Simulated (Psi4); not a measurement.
# C2H5F (SMILES CCF) at SVWN5/aug-cc-pVDZ

What is the vertical electron affinity of C2H5F at SVWN5/aug-cc-pVDZ? 

The calculation is run with Psi4 1.11.

1 further run of the same task is left out (set aside as unsound or not needed).

**Experimental background.**

NIST CCCBDB quotes, for the gas: dipole moment 1.96 D.

The results are compared with them further down.

## Step 1: Starting point

The species is C2H5F (8 atoms), meant as a singlet with charge 0. As SMILES, `CCF`. The shape is that of a PBE0-D4/def2-TZVP optimisation.

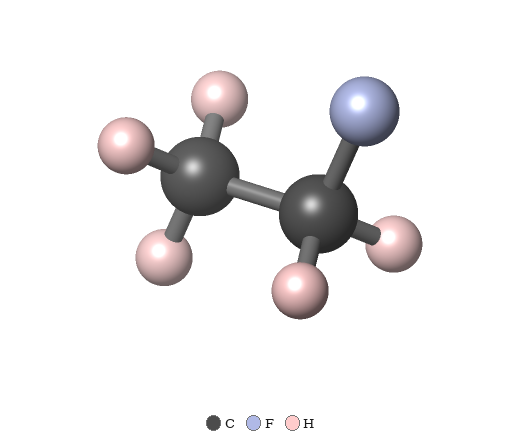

The structure, seen from a chosen angle (carbon dark grey, fluorine light blue, hydrogen pink).

## Step 2: A single-point energy at SVWN5/aug-cc-pVDZ

c2h5f.inp

```
memory 1.6 GB

molecule {
  0 1
  C
  C 1 1.503643
  F 2 1.386054 1 110.09735
  H 1 1.092988 2 109.86921 3 -179.99878
  H 1 1.091561 4 108.36245 2 121.1445
  H 1 1.091487 5 108.63345 4 -117.53214
  H 2 1.094319 3 107.38351 1 121.66408
  H 2 1.094351 7 108.64763 3 -115.84888
  symmetry c1
  no_reorient
  no_com
}

set basis aug-cc-pVDZ
set puream true
set e_convergence 1e-09
set d_convergence 1e-08
set scf_type pk
set dft_radial_points 99
set dft_spherical_points 590

e_tot, wfn = energy('scf', dft_functional={"name": "SVWN5", "x_functionals": {"LDA_X": {}}, "c_functionals": {"LDA_C_VWN": {}}}, return_wfn=True)
print_variables()
```

Run with:

```console
$ psi4 -i c2h5f.inp -o c2h5f.out -n 1
```

c2h5f.out:

```text
[...]
  Running in c1 symmetry.
[...]
  Nuclear repulsion =   79.415965941215816
[...]
  Multiplicity = 1
[...]
  Nalpha       = 13
  Nbeta        = 13
[...]
    Number of basis functions: 114
[...]
   @RKS iter   1:  -177.20891922377879   -1.82949e-02   8.30087e-03 ADIIS/DIIS
[...]
   @RKS iter  11:  -177.67911910023886   -2.06057e-11   7.00788e-09 DIIS
[...]
    Orbital Energies [Eh]
    ---------------------
    Doubly Occupied:
       1A    -24.093259     2A     -9.851261     3A     -9.779833
       4A     -1.088643     5A     -0.695551     6A     -0.568788
       7A     -0.454721     8A     -0.447849     9A     -0.407745
      10A     -0.352204    11A     -0.350963    12A     -0.294622
      13A     -0.284356
[...]
  @RKS Final Energy:  -177.67911910023886
   => Energetics <=
    Nuclear Repulsion Energy =             79.4159659412158163
    One-Electron Energy =                -402.0115665283518638
    Two-Electron Energy =                 166.6345738186739709
    DFT Exchange-Correlation Energy =     -21.7180923317767665
    Empirical Dispersion Energy =           0.0000000000000000
    VV10 Nonlocal Energy =                  0.0000000000000000
    Total Energy =                       -177.6791191002388643
[...]
 Multipole Moments:
 ------------------------------------------------------------------------------------
     Multipole            Electronic (a.u.)      Nuclear  (a.u.)        Total (a.u.)
 ------------------------------------------------------------------------------------
 L = 1.  Multiply by 2.5417464519 to convert [e a0] to [Debye]
 Dipole X            :         -0.0000141            0.0000217            0.0000076
 Dipole Y            :         -3.3626117            4.0207549            0.6581432
 Dipole Z            :          3.5758930           -3.9154307           -0.3395377
 Magnitude           :                                                    0.7405662
[...]
```

It took 27 s on 1 thread of AMD EPYC 7R43 (Zen 3), shared host; peak memory 0.67 GiB.

## Step 3: The doublet anion: energy and gradient at USVWN5/aug-cc-pVDZ

c2h5f.dat

```
memory 1600 mb

molecule geom {
  -1 2
  C
  C 1 R2
  F 2 R3 1 A3
  H 1 R4 2 A4 3 D4
  H 1 R5 4 A5 2 D5
  H 1 R6 5 A6 4 D6
  H 2 R7 3 A7 1 D7
  H 2 R8 7 A8 3 D8

  R2 = 1.503643
  R3 = 1.386054
  A3 = 110.09735
  R4 = 1.092988
  A4 = 109.86921
  D4 = -179.99878
  R5 = 1.091561
  A5 = 108.36245
  D5 = 121.1445
  R6 = 1.091487
  A6 = 108.63345
  D6 = -117.53214
  R7 = 1.094319
  A7 = 107.38351
  D7 = 121.66408
  R8 = 1.094351
  A8 = 108.64763
  D8 = -115.84888
  symmetry c1
}

set basis aug-cc-pVDZ
set reference uks
set puream true
set e_convergence 1e-09
set d_convergence 1e-08
set scf_type pk
set dft_radial_points 99
set dft_spherical_points 590
set maxiter 100

E = gradient("scf", dft_functional={"name": "SVWN5", "x_functionals": {"LDA_X": {}}, "c_functionals": {"LDA_C_VWN": {}}})
```

Run with:

```console
$ psi4 -i c2h5f.dat -o c2h5f.out -n 1
```

c2h5f.out (excerpt; [...] marks lines left out):

```text
[...]
  Running in c1 symmetry.
[...]
  Nuclear repulsion =   79.415965941215816
[...]
  Multiplicity = 2
[...]
  Nalpha       = 14
  Nbeta        = 13
[...]
    Number of basis functions: 114
[...]
   @UKS iter   1:  -176.73679483454052    4.53829e-01   1.04397e-02 DIIS/ADIIS
[...]
   @UKS iter  14:  -177.66049471342652   -1.29887e-11   7.71257e-09 DIIS
[...]
   @S^2 Observed:                7.500894280E-01
[...]
  @UKS Final Energy:  -177.66049471342652
   => Energetics <=
    Nuclear Repulsion Energy =             79.4159659412158163
    One-Electron Energy =                -405.5538535405461857
    Two-Electron Energy =                 170.2808023925744578
    DFT Exchange-Correlation Energy =     -21.8034095066705937
    Empirical Dispersion Energy =           0.0000000000000000
    VV10 Nonlocal Energy =                  0.0000000000000000
    Total Energy =                       -177.6604947134265160
[...]
 Multipole Moments:
 ------------------------------------------------------------------------------------
     Multipole            Electronic (a.u.)      Nuclear  (a.u.)        Total (a.u.)
 ------------------------------------------------------------------------------------
 L = 1.  Multiply by 2.5417464519 to convert [e a0] to [Debye]
 Dipole X            :         -0.0000253            0.0000217           -0.0000036
 Dipole Y            :         -5.9402200            4.0207549           -1.9194652
 Dipole Z            :          4.9597717           -3.9154307            1.0443410
 Magnitude           :                                                    2.1851761
[...]
  -Total Gradient:
     Atom            X                  Y                   Z
    ------   -----------------  -----------------  -----------------
       1        0.000051195224     0.002715206723    -0.015418171138
       2       -0.000033715356     0.000672458965     0.015932350364
       3        0.000004622747     0.011193495906    -0.004695081549
       4       -0.000000577632    -0.012316541794     0.004255753930
       5        0.010466958434     0.004720331794     0.004345787104
       6       -0.010506352180     0.004743618749     0.004357660140
       7        0.010003342722    -0.005875181618    -0.004391207846
       8       -0.009985470259    -0.005869346874    -0.004390469779
[...]
```

Wall time 66 s (1 thread of AMD EPYC 7R43 (Zen 3), shared host); peak memory 0.67 GiB.

## Step 4: What came out

At SVWN5/aug-cc-pVDZ:

```
                                         quantity          value
                      singlet C2H5F: total energy  -177.67912 Eh
                     singlet C2H5F: dipole moment         1.88 D
                       singlet C2H5F: HOMO energy       -7.74 eV
                       singlet C2H5F: LUMO energy       -0.46 eV
                     singlet C2H5F: HOMO–LUMO gap        7.28 eV
                      doublet anion: total energy  -177.66049 Eh
doublet anion: HOMO energy (highest over α and β)        1.75 eV
 doublet anion: LUMO energy (lowest over α and β)        2.09 eV
                              doublet anion: ⟨S²⟩          0.750
          doublet anion: largest force on an atom     0.820 eV/Å
vertical electron affinity (to the doublet anion)      -0.507 eV
```

In words: The anion lies 0.51 eV (11.7 kcal/mol) above the neutral: the electron isn't bound at this level, and such a value depends on the basis. At SVWN5/aug-cc-pVDZ: The measured dipole moment is 1.96 D (NIST CCCBDB); the computed value is 0.08 D (4 %) too low. The HOMO (doublet anion) lies at positive energy, 1.75 eV, as semi-local functionals often give for anions; only total energies tell whether the electron is bound.
